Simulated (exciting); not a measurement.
The Ca K edge of atom 3 in CaTiO3 (perovskite at 1598 K), space group I4/mcm, with 4 O at 2.63 Å, 4 O at 2.75 Å and 4 O at 2.87 Å (distorted cuboctahedral, site symmetry -42m), was computed at 2 levels: exchange and screened direct term (singlet BSE) and independent particles. Common settings: exciting, all-electron LAPW+lo, LDA, 2×2×3 shifted k points, 60 conduction bands, |G+q| up to 3 bohr⁻¹, full RPA screening with nempty = 92, Lorentzian half width 0.45 eV.

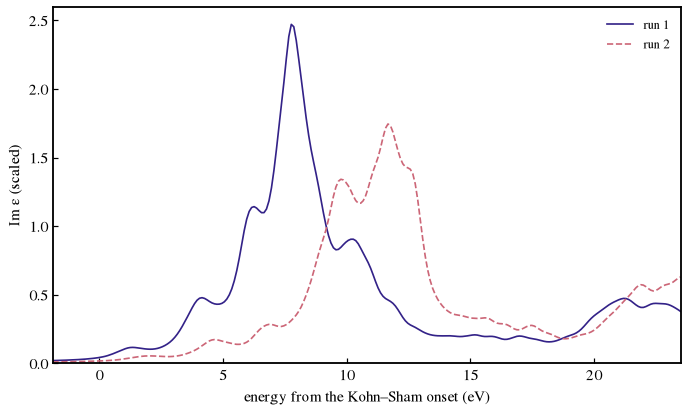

Energy from the Kohn–Sham onset, core level to the lowest empty state found on the meshes used; all runs on one relative scale.

Q: Which run is which, and why?

Run 1: exchange and screened direct term (singlet BSE); highest local maximum in the window at 7.8 eV. Run 2: independent particles; highest local maximum in the window at 11.7 eV. The attractive direct term pulls weight down: the curves pass 0.37 at 3.7 and 8.1 eV in the order of the runs. Fine structure above the first lines is partly noise of the 12-point mesh.

Wall times in the study that this comes from, which may hold more runs than are used here (exciting, LDA, LAPW, CaTiO3, 10 atoms), on shared hosts:

| run | k-mesh | empty bands | hardware | runs | wall time |
| --- | --- | --- | --- | --- | --- |
| SCF | 3×3×4 | – | 2 MPI ranks of Intel Xeon Platinum 8488C (Sapphire Rapids) | 2 | 4.5 min each |
| core-level BSE | 2×2×3 | 60 | 2 MPI ranks of Intel Xeon Platinum 8488C (Sapphire Rapids) | 1 | 21 min |
| independent-particle core spectrum, from stored matrix elements | 2×2×3 | 60 | 2 threads of Intel Xeon Platinum 8488C (Sapphire Rapids) | 1 | 3 s |

Each time is that of one step. Some steps read the files of earlier runs, which need not all be listed here.

[Hosts, paths, dates, database ids (printed as entryN), source tags and the programs' standing remarks are cut or masked in the printed files.]
